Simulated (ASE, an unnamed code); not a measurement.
# KH6C3NO5 (P2_1/c) (64 atoms): geometry optimisation

Aim: bring KH6C3NO5 (P2_1/c) (64 atoms) to a nearby minimum of the energy and see what moves.

Main program and level: unnamed code; Kohn-Sham DFT, LDA, PAW (set soft_2), plane waves.

## Step 1: Starting point

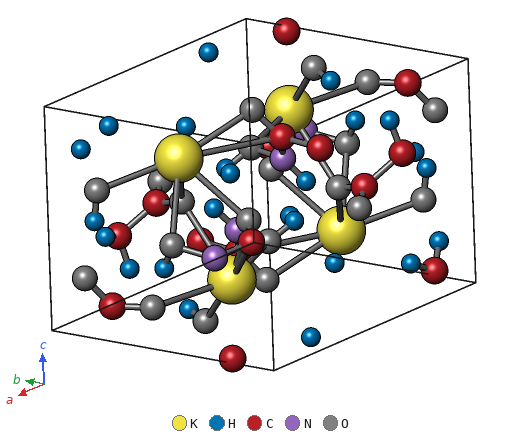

Start, viewed from a free direction; potassium yellow, hydrogen blue, carbon red, nitrogen purple, oxygen grey. Bonds to atoms that aren't drawn are left out. Some periodic images of atoms are drawn too.

The cell holds 64 atoms: 4 K, 24 H, 12 C, 4 N and 20 O. Its edges and angles: a = 7.457 Å, b = 13.002 Å, c = 6.816 Å, α = 90.0°, β = 105.4°, γ = 90.0°. It derives from KH6C3NO5 (P2_1/c), repeated 1×1×1. KH6C3NO5, space group P2_1/c, structure from the Crystallography Open Database, 1 x 1 x 1 conventional cells; every coordinate displaced by a Gaussian of 0.01 Å; bonds to H set to neutron lengths (C-H 1.089, N-H 1.015, O-H 0.983, B-H 1.19 Å) where the listed ones are shorter.

Coordinates:

```
K H C N O
1.0
     7.45700    0.00000    0.00000
     0.00000   13.00200    0.00000
    -1.81118    0.00000    6.57096
K H C N O
4 24 12 4 20
Direct
  0.50144 0.63936 0.09526
  0.49609 0.14066 0.40344
  0.49600 0.35843 0.90276
  0.50348 0.85926 0.60005
  0.97552 0.73298 0.95209
  0.02581 0.23302 0.55133
  0.02596 0.26759 0.04774
  0.97337 0.76746 0.44986
  0.98781 0.85187 0.83115
  0.01370 0.35177 0.66683
  0.01376 0.14770 0.16429
  0.98968 0.64738 0.33475
  0.55300 0.89658 0.12108
  0.44892 0.39621 0.38160
  0.44809 0.10450 0.88170
  0.54955 0.60354 0.61763
  0.23013 0.96159 0.94674
  0.76711 0.46256 0.55070
  0.77091 0.03963 0.05237
  0.23104 0.53925 0.44806
  0.88002 0.48749 0.14046
  0.11880 0.98616 0.35817
  0.12164 0.51335 0.85744
  0.87949 0.01448 0.64091
  0.81134 0.53590 0.91924
  0.18262 0.03542 0.57724
  0.18669 0.46357 0.07859
  0.81245 0.96406 0.42092
  0.85326 0.85824 0.07706
  0.14350 0.35679 0.42112
  0.14417 0.14229 0.92290
  0.85556 0.64112 0.57745
  0.00582 0.81311 0.97860
  0.99872 0.31386 0.52188
  0.99866 0.18647 0.02016
  0.99940 0.68499 0.47881
  0.19609 0.82924 0.10941
  0.80070 0.32771 0.39198
  0.79978 0.17198 0.89252
  0.19701 0.67325 0.60781
  0.29161 0.90909 0.06190
  0.71179 0.40960 0.44125
  0.71159 0.09041 0.94169
  0.28612 0.58956 0.56209
  0.69339 0.82544 0.01367
  0.30496 0.32447 0.48646
  0.30530 0.17540 0.98400
  0.69345 0.67542 0.51314
  0.90685 0.92926 0.20970
  0.09403 0.43002 0.29300
  0.09364 0.07002 0.79407
  0.90830 0.57035 0.70764
  0.27038 0.76915 0.24663
  0.73069 0.26899 0.25158
  0.72815 0.23234 0.75274
  0.27224 0.73334 0.74763
  0.46813 0.93584 0.18296
  0.53568 0.43494 0.31745
  0.53237 0.06697 0.81930
  0.46438 0.56664 0.68400
  0.77266 0.51362 0.04042
  0.22790 0.01248 0.45770
  0.22990 0.48713 0.96217
  0.76992 0.98772 0.53722
```

Limits known from the start: The functional has no dispersion term, which matters for the binding between molecules or layers, where LDA binds through overlap of densities alone.

## Step 2: Single point at the start

A single point comes first, to see the forces before anything moves.

Input file input.yaml:

```yaml
crystal:
  lattice:
    - [7.457, 0.0, 0.0]
    - [0.0, 13.002, 0.0]
    - [-1.81118, 0.0, 6.57096]
  atoms:
    - { symbol: K, position: [0.50144, 0.63936, 0.09526] }
    - { symbol: K, position: [0.49609, 0.14066, 0.40344] }
    - { symbol: K, position: [0.496, 0.35843, 0.90276] }
    - { symbol: K, position: [0.50348, 0.85926, 0.60005] }
    [... 54 atom lines left out ...]
    - { symbol: O, position: [0.53237, 0.06697, 0.8193] }
    - { symbol: O, position: [0.46438, 0.56664, 0.684] }
    - { symbol: O, position: [0.77266, 0.51362, 0.04042] }
    - { symbol: O, position: [0.2279, 0.01248, 0.4577] }
    - { symbol: O, position: [0.2299, 0.48713, 0.96217] }
    - { symbol: O, position: [0.76992, 0.98772, 0.53722] }
kpoints:
  mp_grid: { grid: [2, 1, 2] }
hamiltonian:
  xc: lda
scf:
  occupations: { method: fixed }
output:
  forces: true
  stress: true
  populations: intrinsic
  dos:
    method: { smearing: { sigma: 0.15 } }
    de: 0.1
    projected: { site_lists: { C: [C], H: [H], K: [K], "N": ["N"], O: [O] } }
  eigenvalues: true
```

Run with:

```sh
> dft run input.yaml --threads 4 --pin off --max-ram 8192MiB --backend cpu --events-out ev --progress --plain --runs-dir out
```

Numbers of over 12 decimals in the logs are rounded to 6 here.

What it wrote:

```text
Engine: dft, aarch64-unknown-linux-gnu
Pseudopotentials: kind: paw
Pseudopotential: K, paw, valence charge 9, recommended cutoff 420 eV (normal), K.paw
Pseudopotential: H, paw, valence charge 1, recommended cutoff 420 eV (normal), H.paw
Pseudopotential: C, paw, valence charge 4, recommended cutoff 420 eV (normal), C.paw
Pseudopotential: N, paw, valence charge 5, recommended cutoff 420 eV (normal), N.paw
Pseudopotential: O, paw, valence charge 6, recommended cutoff 420 eV (normal), O.paw
Functional definition: SPW92
  exchange = slater_x
  correlation = pw_c
Crystal: 64 atoms, lattice volume = 637.093 Å³
Basis set: ecut = 420 eV, 12457 PW (Γ)
Bands: 188, of which v1, the nominal top of the filled ones, is band 124 counted from 1 (123 counted from 0)
Symmetry: 1 space group operations
Space group: P1 (ITA 1), of the structure as read, at distance tolerance 8.6e-5 Å
k-points: 4
Non-local potential: K, projectors of the file, l = 0: 3, l = 1: 2, l = 2: 2
Non-local potential: H, projectors of the file, l = 0: 2, l = 1: 1
Non-local potential: C, projectors of the file, l = 0: 2, l = 1: 2, l = 2: 1
Non-local potential: N, projectors of the file, l = 0: 2, l = 1: 2, l = 2: 1
Non-local potential: O, projectors of the file, l = 0: 2, l = 1: 2, l = 2: 1
PAW form: soft (Blöchl's): semilocal exchange-correlation on the pseudo side does not see the compensation charge
PAW frozen core: K, regenerated for the run's functional, and the local potential with it (the file was generated under x = pbe(κ = 0.804, μ = 0.219515), c = pbe(β = 0.066725))
PAW frozen core: C, regenerated for the run's functional, and the local potential with it (the file was generated under x = pbe(κ = 0.804, μ = 0.219515), c = pbe(β = 0.066725))
PAW frozen core: N, regenerated for the run's functional, and the local potential with it (the file was generated under x = pbe(κ = 0.804, μ = 0.219515), c = pbe(β = 0.066725))
PAW frozen core: O, regenerated for the run's functional, and the local potential with it (the file was generated under x = pbe(κ = 0.804, μ = 0.219515), c = pbe(β = 0.066725))
PAW one-centre angular grid: K, 110 points (default); XC on 64 Gauss nodes
PAW one-centre angular grid: H, 110 points (default); XC on 64 Gauss nodes
PAW one-centre angular grid: C, 110 points (default); XC on 64 Gauss nodes
PAW one-centre angular grid: N, 110 points (default); XC on 64 Gauss nodes
PAW one-centre angular grid: O, 110 points (default); XC on 64 Gauss nodes
Initial density: superposition of atomic densities (neutral atoms: chi_scale 0, normalization atom), corrected by the library's trained network
Initial wavefunctions: pseudopotential atomic-orbital guess
Functional: x = slater, c = lda
SCF iter   1: F=—  HF=-21879.434631 eV  |F-HF|=—  |Δ(HF+E_count)|=         —  Δρ=1.10e-2  dr2=6.19e-1  ethr=1.77e-3  ⟨swp⟩=5.0  Hψ=2681  notcnv=0  defer=248
preconditioner: auto → Resta (q_TF=auto, 2.331 Å⁻¹)  ε∞=2.9  [insulator: Δε(μ)=4.433 eV  Ē_g=16.702 eV  n_scr=138 (ndim 8)  ℏωp=22.8 eV  f_vac=0.128  ε∞_Penn≈2.9]
SCF iter   2: F=—  HF=-21879.255976 eV  |F-HF|=—  |Δ(HF+E_count)|=   1.79e-1  Δρ=4.78e-3  dr2=1.19e-1  ethr=2.50e-4  ⟨swp⟩=2.0  Hψ=1077  notcnv=0  defer=248
SCF iter   3: F=—  HF=-21879.223873 eV  |F-HF|=—  |Δ(HF+E_count)|=   3.21e-2  Δρ=2.36e-3  dr2=3.08e-2  ethr=4.79e-5  ⟨swp⟩=2.0  Hψ=999  notcnv=0  defer=248
SCF iter   4: F=—  HF=-21879.216119 eV  |F-HF|=—  |Δ(HF+E_count)|=   7.75e-3  Δρ=5.56e-4  dr2=1.75e-3  ethr=1.24e-5  ⟨swp⟩=2.0  Hψ=999  notcnv=0  defer=248
SCF iter   5: F=—  HF=-21879.216192 eV  |F-HF|=—  |Δ(HF+E_count)|=   7.23e-5  Δρ=3.28e-4  dr2=5.94e-4  ethr=7.06e-7  ⟨swp⟩=2.0  Hψ=986  notcnv=0  defer=245
SCF iter   6: F=—  HF=-21879.216135 eV  |F-HF|=—  |Δ(HF+E_count)|=   5.68e-5  Δρ=1.18e-4  dr2=7.82e-5  ethr=2.40e-7  ⟨swp⟩=2.0  Hψ=991  notcnv=0  defer=225
SCF iter   7: F=—  HF=-21879.215439 eV  |F-HF|=—  |Δ(HF+E_count)|=   6.95e-4  Δρ=4.71e-5  dr2=1.25e-5  ethr=3.15e-8  ⟨swp⟩=2.0  Hψ=1152  notcnv=0  defer=225
SCF iter   8: F=—  HF=-21879.215439 eV  |F-HF|=—  |Δ(HF+E_count)|=   5.04e-7  Δρ=1.20e-5  dr2=9.13e-7  ethr=5.05e-9  ⟨swp⟩=2.0  Hψ=999  notcnv=0  defer=225
SCF iter   9: F=—  HF=-21879.215439 eV  |F-HF|=—  |Δ(HF+E_count)|=   4.74e-7  Δρ=6.18e-6  dr2=2.09e-7  ethr=3.68e-10  ⟨swp⟩=2.0  Hψ=977  notcnv=0  defer=225
SCF iter  10: F=-21879.215439 eV  HF=-21879.215439 eV  |F-HF|=5.08e-8  |Δ(HF+E_count)|=   5.24e-9  Δρ=3.76e-6  dr2=7.48e-8  ethr=4.03e-11  ⟨swp⟩=16.5  Hψ=5299  notcnv=0
SCF 1 converged in 10 iterations: F = -21879.215439 eV  dr2 = 7.48e-8
  greatest PAW one-centre occupation: 0.985 electrons in one spin orbital (limit 2), on the K atom at site 0 (counted from 0), in its partial waves of l = 0
SCF converged after 10 iterations
Free energy (F): -21879.215439 eV
Harris-Foulkes:  -21879.215439 eV  (|F-HF|=5.08e-8)
Internal energy: -21879.215439 eV  (E = F + TS)
E sigma→0 (E₀):  -21879.215439 eV
Fermi energy:    1.207860 eV
--- Per-component energies (eV) ---
  E_band       = -1833.922811
  E_kinetic    = 6434.853680
  E_local      = -16381.019647  (includes V_loc(G=0)·N_el)
  E_nonlocal   = 1635.304542
  E_hartree    = 5652.399525
  E_xc         = -2973.758507
  E_vxc        = -3771.895616  (∫ρ·V_xc dr)
  E_paw        = -7509.572731  (= ΣΔE_a)
  E_vpaw       = -1055.993670  (= ΣTr[D̂ρ^β])
  E_aug_tail   = 0.021982  (compensation charges beyond the density's cutoff)
  E_ewald      = -8741.486879
  E_core_change = 4.042596  (= ΣΔE_core)
  E_smearing   = -0.000000  (= −TS)
  E_closure    = -0.000000  (closes the sum)
  Σ components = -21879.215439   (vs F -21879.215439, Δ=0.00e0)
--- Forces (eV/Å), atoms counted from 1 ---
  atom   1  K     -0.06703236     0.00019970    -0.04473008
  atom   2  K      0.05485540    -0.04417914     0.06997967
  atom   3  K      0.06035528     0.05728223     0.07513143
  atom   4  K     -0.06526530     0.03932220    -0.12047476
  atom   5  H      0.06862596    -1.01078391    -0.16787794
  atom   6  H     -0.00708235    -0.75408056     0.13715624
  atom   7  H     -0.04062043     0.65176362     0.17650000
  atom   8  H     -0.02614238     0.11037579    -0.10229175
  atom   9  H     -0.10695782     0.05599045    -0.19066141
  atom  10  H      0.13249242     0.38770465     0.67185768
  atom  11  H      0.11279714    -0.27330412     0.76284643
  atom  12  H     -0.17017215    -0.35499224    -0.74565943
  atom  13  H      0.89570725    -0.52728049    -0.30885194
  atom  14  H     -0.51534132    -0.21944415     0.04349160
[...]
atom  63  O      0.49074629    -0.06357122    -0.22691852
  atom  64  O     -0.42193123     0.09308948     0.50635644
  max |Σ_I F_I| component: 1.04e-4 eV/Å
--- Stress (GPa, compression-positive) ---
       -2.661691       0.060724      -0.380973
        0.060724      -1.633480       0.013427
       -0.380974       0.013427      -1.960145
  P = ⅓ Tr σ = -2.0851 GPa (-20.851 kbar)
--- Band table (eV) ---
  k-point 0: bands = ["-25.7033", "-25.6926", "-25.6617", "-25.6534", [... 172 levels ...], "12.1177", "12.1679", "12.2368", "12.3096", "12.3685", "12.4571", "12.5485", "12.5534", "12.6142", "12.6755", "12.7216", "12.7898"]
[...]
--- intrinsic populations: 64 sites ---
  site symbol       q [e]
     0      K      8.1931
     1      K      8.1937
     2      K      8.1938
[...]
63      O      6.8366
  spilling = -0.000000 (of n_electrons = 248.000000)
```

Elapsed: 17 s, on 4 threads of Arm Neoverse V2, shared host; peak memory 2.2 GiB.

Read from the output:

```
free energy                                      : -21879.2154 eV
free energy per atom                             : -341.8627 eV/atom
SCF cycles                                       : 10
pressure                                         : -2.085 GPa
r.m.s. force component                           : 0.6048 eV/Å
longest force                                    : 2.296 eV/Å
Fermi energy                                     : 1.208 eV
gap (highest filled to lowest empty level) : 4.446 eV
```

The r.m.s. force component of 0.60 eV/Å and the pressure of -2.1 GPa set the starting point.

Neighbours are counted within 1.21 Å (H-O), 1.34 Å (H-C), 1.27 Å (H-N), 1.68 Å (O-C), 3.48 Å (O-K), 1.67 Å (O-N), 1.85 Å (C-C), 1.77 Å (C-N).

Length of the force by element and coordination:

```
element  coordination  atoms  mean length of the force (eV/Å)  spread   least   most
      C           all     12                             1.28   0.525   0.520   2.25
      C             3      8                             1.12   0.528   0.520   2.25
      C             4      4                             1.60   0.349    1.27   2.18
      H           all     24                            0.722   0.357   0.153   1.65
      K           all      4                            0.109  0.0226  0.0806  0.142
      N           all      4                             1.54   0.572   0.620   2.08
      O           all     20                            0.895   0.487   0.220   2.30
      O             1      4                            0.505   0.181   0.220  0.720
      O             3      8                            0.698   0.173   0.446  0.987
      O             4      8                             1.29   0.526   0.544   2.30
```

[end of part 1 of 3]

[Logs are printed without paths, hosts, clocks, repeated set-up lines and the standing remarks that a program may print on its own settings, such as how far it seeks lower states.]

[Hosts, paths, dates, database ids (printed as entryN), source tags and the programs' standing remarks are cut or masked in the printed files.]
